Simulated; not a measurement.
# ThGeO4 (I4_1/amd):V_Ge, thermodynamic levels from a 48-atom cell, part 2 of 3

Aim: at which Fermi levels does V_Ge in ThGeO4 (I4_1/amd) change its charge? The model is a cell of 48 host atoms with 1 Ge taken out.

Place-levels on PBEsol runs: charge-transition levels and formation energies with image-charge correction and potential alignment at the atomic sites.

So far: The starting structure; Charge states.

### Step 3. place-levels, PBEsol

A charged cell interacts with its images and the background, and its potential has another zero than the host's. place-levels removes the first by a point-charge model, screened by the static dielectric constant since the ions have relaxed around the charge, and the second by comparing potentials at atoms far from the defect.

The host is a run of the defect-free crystal in the same cutoffs, grids and k-points, so that basis and sampling errors cancel in part in the differences. Its band edges come from a run of the primitive cell that searches the zone for them. Chemical potentials are energies per atom of Ge (diamond), run with the same functional and cutoff.

Input file levels.point.yaml:

```yaml
host:
  run: host.point.run
  levels_from: { run: edges.point.run }
states: [qm4.point.run, qm3_M1.point.run, qm2.point.run, qm2_M2.point.run, qm1_M1.point.run, qm1_M3.point.run, q0.point.run, q0_M2.point.run]
geometry_from:
  qm4.point.run: qm4.relax.run
  qm3_M1.point.run: qm3_M1.relax.run
  qm2.point.run: qm2.relax_smeared.run
  qm2_M2.point.run: qm2_M2.relax.run
  qm1_M1.point.run: qm1_M1.relax.run
  qm1_M3.point.run: qm1_M3.relax.run
  q0.point.run: q0.relax_smeared.run
  q0_M2.point.run: q0_M2.relax.run
  host.point.run: host.relax.run
chemical_potentials:
  Ge:
    energy: -4253.496485
    dataset: <sha256 of the dataset>
epsilon: [3.93, 3.93, 4.27]
static_epsilon: [14.55, 14.55, 13.71]
vertical:
  - { from: qm4.point.run, to: qm4.point_neutral.run }
  - { from: qm3_M1.point.run, to: qm3_M1.point_neutral.run }
  - { from: qm2.point.run, to: qm2.point_neutral.run }
  - { from: qm2_M2.point.run, to: qm2_M2.point_neutral.run }
  - { from: qm1_M1.point.run, to: qm1_M1.point_neutral.run }
  - { from: qm1_M3.point.run, to: qm1_M3.point_neutral.run }
```

Command:

```console
dft place-levels levels.point.yaml -- --threads 4 --pin off --max-ram 7536MiB
```

What it wrote:

```text
[... repeated set-up lines and file paths are left out, and long positions are rounded to six places ...]
(0/-1) 0.067 eV above the valence edge, 3.832 eV under the conduction edge
(-1/-2) 0.478 eV above the valence edge, 3.421 eV under the conduction edge
(-2/-3) 0.939 eV above the valence edge, 2.960 eV under the conduction edge
(-3/-4) 1.026 eV above the valence edge, 2.873 eV under the conduction edge
formation energy of charge 0: +12.291 eV with the Fermi level at the valence edge
formation energy of charge -1: +12.358 eV with the Fermi level at the valence edge
formation energy of charge -2: +12.836 eV with the Fermi level at the valence edge
formation energy of charge -3: +13.775 eV with the Fermi level at the valence edge
formation energy of charge -4: +14.801 eV with the Fermi level at the valence edge
vertical -4 to 0: no energy, since no alignment is typed
  the change from vertical[0].from (qm4.point.run) to vertical[0].to (qm4.point_neutral.run): by its potential at epsilon [3.93, 3.93, 4.27] it stands at 0.500 0.500 0.501, with an rms radius of about 5.8 Å (3.3 3.3 3.3 Å across the planes of the cell's [...]
vertical -3 to 0: no energy, since no alignment is typed
  the change from vertical[1].from (qm3_M1.point.run) to vertical[1].to (qm3_M1.point_neutral.run): by its potential at epsilon [3.93, 3.93, 4.27] it stands at 0.503 0.500 0.497, with an rms radius of about 6.0 Å (3.4 3.4 3.5 Å across the planes of the cell's [...]
vertical -2 to 0: no energy, since no alignment is typed
  the change from vertical[2].from (qm2.point.run) to vertical[2].to (qm2.point_neutral.run): by its potential at epsilon [3.93, 3.93, 4.27] it stands at 0.503 0.497 0.499, with an rms radius of about 5.7 Å (3.3 3.3 3.3 Å across the planes of the cell's [...]
vertical -2 to 0: no energy, since no alignment is typed
  the change from vertical[3].from (qm2_M2.point.run) to vertical[3].to (qm2_M2.point_neutral.run): by its potential at epsilon [3.93, 3.93, 4.27] it is spread over the cell along a vector, with an rms radius of about 6.6 Å (3.8 3.8 3.9 Å across the planes of [...]
vertical -1 to 0: no energy, since no alignment is typed
  the change from vertical[4].from (qm1_M1.point.run) to vertical[4].to (qm1_M1.point_neutral.run): by its potential at epsilon [3.93, 3.93, 4.27] it stands at 0.132 0.121 0.877, with an rms radius of about 4.5 Å (2.6 2.6 2.6 Å across the planes of the cell's [...]
vertical -1 to 0: no energy, since no alignment is typed
  the change from vertical[5].from (qm1_M3.point.run) to vertical[5].to (qm1_M3.point_neutral.run): by its potential at epsilon [3.93, 3.93, 4.27] it stands at 0.010 0.998 0.995, with an rms radius of about 4.3 Å (2.5 2.5 2.5 Å across the planes of the cell's [...]
  edges by pbesol of host.levels_from (edges.point.run), its mesh sampled to repeats of 36.42 Å (the valence edge +0.136 eV and the conduction edge -0.266 eV from those of the host's own run), gap 3.899 eV; the host is sampled to repeats of 19.50 Å
  the defect's cells are sampled to repeats of 19.50 Å, like sampling
  charge 0: +0.000 eV for its dipole among its images, +0.000 omitted
  states[7] (q0_M2.point.run): levels filled in part (TS 0.003 eV): its energy is of no whole electron's
  charge -1: -152204.5675 eV with its correction of +0.613 eV, at epsilon [14.55, 14.55, 13.71], aligned at sites: -0.4472 eV, mean over 9 atomic sites at or beyond 4.87 Å from the defect at [0.5000, 0.5000, 0.5000], with +0.000000 for the charge's moments [...]
  states[5] (qm1_M3.point.run): levels filled in part (TS 0.001 eV): its energy is of no whole electron's
  charge -2: -152196.3720 eV with its correction of +1.344 eV, at epsilon [14.55, 14.55, 13.71], aligned at sites: -0.3413 eV, mean over 9 atomic sites at or beyond 4.87 Å from the defect at [0.5000, 0.5000, 0.5000], with +0.000000 for the charge's moments [...]
  charge -3: -152187.7156 eV with its correction of +2.163 eV, at epsilon [14.55, 14.55, 13.71], aligned at sites: -0.2246 eV, mean over 9 atomic sites at or beyond 4.87 Å from the defect at [0.5000, 0.5000, 0.5000], with +0.000000 for the charge's moments [...]
  states[1] (qm3_M1.point.run): levels filled in part (TS 0.010 eV): its energy is of no whole electron's
  charge -4: -152178.9719 eV with its correction of +2.995 eV, at epsilon [14.55, 14.55, 13.71], aligned at sites: -0.0871 eV, mean over 9 atomic sites at or beyond 4.87 Å from the defect at [0.5000, 0.5000, 0.5000], with +0.000000 for the charge's moments [...]
  charge 0: states[6] (q0.point.run) stands 0.192 eV higher, with a moment of 0.00 μB against 2.00
  states[6] (q0.point.run): levels filled in part (TS 0.001 eV): its energy is of no whole electron's
  charge -1: states[4] (qm1_M1.point.run) stands 0.141 eV higher, with a moment of 1.00 μB against 3.00
  states[4] (qm1_M1.point.run): levels filled in part (TS 0.007 eV): its energy is of no whole electron's
  charge -2: states[2] (qm2.point.run) stands 0.347 eV higher, with a moment of 0.00 μB against 2.00
  states[2] (qm2.point.run): levels filled in part (TS 0.022 eV): its energy is of no whole electron's
  of states[7] (q0_M2.point.run): its alignment with the host at atomic sites is doubtful: the cell is too small to show whether the defect's potential has decayed: take a larger one; stability_check_not_made
  of states[5] (qm1_M3.point.run): it parts from the run at its places by a charge that spreads by about 2.5 Å along one vector (1.4 Å or more is wide), by its potential at epsilon [3.93, 3.93, 4.27], taken for that of held ions (one typed too small widens [...]
  of states[3] (qm2_M2.point.run): it parts from the run at its places by a charge that spreads by about 3.9 Å along one vector (1.4 Å or more is wide), by its potential at epsilon [3.93, 3.93, 4.27], taken for that of held ions (one typed too small widens [...]
  of states[1] (qm3_M1.point.run): it parts from the run at its places by a charge that spreads by about 3.5 Å along one vector (1.4 Å or more is wide), by its potential at epsilon [3.93, 3.93, 4.27], taken for that of held ions (one typed too small widens [...]
  of states[0] (qm4.point.run): it parts from the run at its places by a charge that spreads by about 3.3 Å along one vector (1.4 Å or more is wide), by its potential at epsilon [3.93, 3.93, 4.27], taken for that of held ions (one typed too small widens it), [...]
  of states[6] (q0.point.run): its alignment with the host at atomic sites is doubtful: the cell is too small to show whether the defect's potential has decayed: take a larger one
  of states[4] (qm1_M1.point.run): it parts from the run at its places by a charge that spreads by about 2.6 Å along one vector (1.4 Å or more is wide), by its potential at epsilon [3.93, 3.93, 4.27], taken for that of held ions (one typed too small widens [...]
  of states[2] (qm2.point.run): it parts from the run at its places by a charge that spreads by about 3.3 Å along one vector (1.4 Å or more is wide), by its potential at epsilon [3.93, 3.93, 4.27], taken for that of held ions (one typed too small widens it), [...]
  of vertical[0].from (qm4.point.run): it parts from the run at its places by a charge that spreads by about 3.3 Å along one vector (1.4 Å or more is wide), by its potential at epsilon [3.93, 3.93, 4.27], taken for that of held ions (one typed too small [...]
  vertical[0].to (qm4.point_neutral.run): levels filled in part (TS 0.008 eV): its energy is of no whole electron's
  vertical[1].from (qm3_M1.point.run): levels filled in part (TS 0.010 eV): its energy is of no whole electron's
  of vertical[1].from (qm3_M1.point.run): it parts from the run at its places by a charge that spreads by about 3.5 Å along one vector (1.4 Å or more is wide), by its potential at epsilon [3.93, 3.93, 4.27], taken for that of held ions (one typed too small [...]
  vertical[1].to (qm3_M1.point_neutral.run): levels filled in part (TS 0.005 eV): its energy is of no whole electron's
  vertical[2].from (qm2.point.run): levels filled in part (TS 0.022 eV): its energy is of no whole electron's
  of vertical[2].from (qm2.point.run): it parts from the run at its places by a charge that spreads by about 3.3 Å along one vector (1.4 Å or more is wide), by its potential at epsilon [3.93, 3.93, 4.27], taken for that of held ions (one typed too small [...]
  vertical[2].to (qm2.point_neutral.run): levels filled in part (TS 0.002 eV): its energy is of no whole electron's
  of vertical[3].from (qm2_M2.point.run): it parts from the run at its places by a charge that spreads by about 3.9 Å along one vector (1.4 Å or more is wide), by its potential at epsilon [3.93, 3.93, 4.27], taken for that of held ions (one typed too small [...]
  vertical[3].to (qm2_M2.point_neutral.run): levels filled in part (TS 0.003 eV): its energy is of no whole electron's
  vertical[4].from (qm1_M1.point.run): levels filled in part (TS 0.007 eV): its energy is of no whole electron's
  of vertical[4].from (qm1_M1.point.run): it parts from the run at its places by a charge that spreads by about 2.6 Å along one vector (1.4 Å or more is wide), by its potential at epsilon [3.93, 3.93, 4.27], taken for that of held ions (one typed too small [...]
  vertical[4].to (qm1_M1.point_neutral.run): levels filled in part (TS 0.006 eV): its energy is of no whole electron's
  vertical[5].from (qm1_M3.point.run): levels filled in part (TS 0.001 eV): its energy is of no whole electron's
  of vertical[5].from (qm1_M3.point.run): it parts from the run at its places by a charge that spreads by about 2.5 Å along one vector (1.4 Å or more is wide), by its potential at epsilon [3.93, 3.93, 4.27], taken for that of held ions (one typed too small [...]
  vertical[5].to (qm1_M3.point_neutral.run): levels filled in part (TS 0.013 eV): its energy is of no whole electron's
```

Elapsed: 0.88 s, on 4 threads of Arm Neoverse V1, shared host.

Under PBEsol the gap is 3.90 eV, (0/−1) 0.07, (−1/−2) 0.48, (−2/−3) 0.94, (−3/−4) 1.03 eV.

Levels between the charges placed, in eV above the valence top:

|  | gap (eV) | (0/−1) | (−1/−2) | (−2/−3) | (−3/−4) |
| --- | --- | --- | --- | --- | --- |
| PBEsol | 3.90 | 0.07 | 0.48 | 0.94 | 1.03 |

Corrections by state:

| charge | moment (μB) | image terms and alignment (eV) | band filling (eV) | ε used | over the lowest of its charge, as the program ranks them, band filling apart (eV) |
| --- | --- | --- | --- | --- | --- |
| 0 | 2.0 | 0.000 | - | - | 0.000 |
| −1 | 3.0 | 0.613 | - | principal values (13.71, 14.55, 14.55) | 0.000 |
| −2 | 2.0 | 1.344 | - | principal values (13.71, 14.55, 14.55) | 0.000 |
| −3 | 1.0 | 2.163 | - | principal values (13.71, 14.55, 14.55) | 0.000 |
| −4 | 0.0 | 2.995 | - | principal values (13.71, 14.55, 14.55) | 0.000 |
| 0 | 0.0 | 0.000 | - | - | 0.192 |
| −1 | 1.0 | 0.654 | - | principal values (13.71, 14.55, 14.55) | 0.141 |
| −2 | 0.0 | 1.439 | - | principal values (13.71, 14.55, 14.55) | 0.347 |

The charged structures listed were also run neutral, and place-levels reads from each pair, by the potential or the spins, how wide the charge is by which they differ; that can be the carrier of either run.

```
charge  rms radius (Å)  spread where it is widest against the cell (Å)  wide from (Å)  reading
    −1             4.3                                            2.48           1.40     wide
    −2             6.6                                            3.89           1.40     wide
    −3             6.0                                            3.50           1.40     wide
    −4             5.8                                            3.34           1.40     wide
```

The neutral runs of these pairs need not share the spin of the lowest neutral state, and very wide values only mean spread over the cell.

From the program's caveats on the states, each cut to its opening words:

- charge 0 (2 μB), −1 (3 μB), −2 (2 μB), −3 (1 μB), −4, 0, −1 (1 μB), −2: its alignment with the host at atomic sites is doubtful: the cell is too small to show whether the defect's potential has decayed: take a larger one
- charge 0 (2 μB): flagged: stability check not made
- charge −1 (3 μB): it parts from the run at its places by a charge that spreads by about 2.5 Å along one vector (1.4 Å or more is wide), by its potential at epsilon [3.93, 3.93, [...]
- charge −2 (2 μB): it parts from the run at its places by a charge that spreads by about 3.9 Å along one vector (1.4 Å or more is wide), by its potential at epsilon [3.93, 3.93, [...]
- charge −3 (1 μB): it parts from the run at its places by a charge that spreads by about 3.5 Å along one vector (1.4 Å or more is wide), by its potential at epsilon [3.93, 3.93, [...]
- charge −4, −2: it parts from the run at its places by a charge that spreads by about 3.3 Å along one vector (1.4 Å or more is wide), by its potential at epsilon [3.93, 3.93, [...]
- charge −1 (1 μB): it parts from the run at its places by a charge that spreads by about 2.6 Å along one vector (1.4 Å or more is wide), by its potential at epsilon [3.93, 3.93, [...]
- charge −1 (1 μB): the host's ions (past the first shell or, of a walk that freed a part, those that it held) aren't shown at rest: they stand up to 0.128 Å off their sites, 2.29 [...]

Chemical potentials of the elements' reference phases, run alike. Formation energies (elemental references), with the Fermi level at the valence top and at the conduction bottom (gap 3.90 eV):

| charge | at valence top (eV) | at conduction bottom (eV) | correction included (eV) |
| --- | --- | --- | --- |
| 0 | 12.29 | 12.29 | 0.00 |
| −1 | 12.36 | 8.46 | 0.61 |
| −2 | 12.84 | 5.04 | 1.34 |
| −3 | 13.77 | 2.08 | 2.16 |
| −4 | 14.80 | -0.80 | 3.00 |

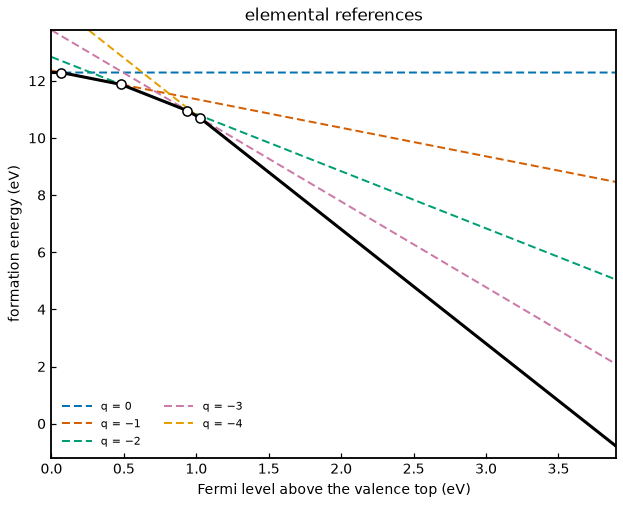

Formation energy against Fermi level; the thick line follows the lowest charge state and circles mark the transition levels.

Charge transition levels, in eV, zero at the valence-band top of the host:

|  | conduction bottom | valence top |
| --- | --- | --- |
| V_Ge | 3.90 | 0.00 |

|  | level | energy (eV) |
| --- | --- | --- |
| V_Ge | (0/−1) | 0.07 |
| V_Ge | (−1/−2) | 0.48 |
| V_Ge | (−2/−3) | 0.94 |
| V_Ge | (−3/−4) | 1.03 |

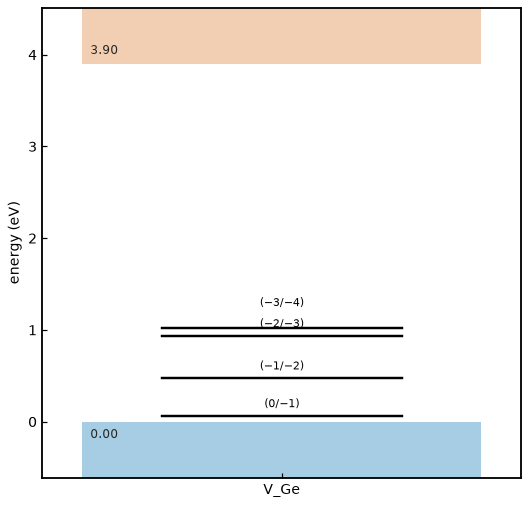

Charge transition levels. Shaded: valence and conduction bands.

(Continued in part 3 of 3.)

[Logs are printed without paths, hosts, clocks, repeated set-up lines and the standing remarks that a program may print on its own settings, such as how far it seeks lower states.]

[Hosts, paths, dates, database ids (printed as entryN), source tags and the programs' standing remarks are cut or masked in the printed files.]

[Where a table of states has a column of steps, it counts the stored structures, which are thinned; the runs took as many ionic steps or more.]

[A defect's name tells the site on which it was built; relaxed atoms can leave that site.]

[For some hosts the program warned that the k-mesh of the response run may be too coarse for force constants and the static dielectric constant; such warnings are not shown here.]
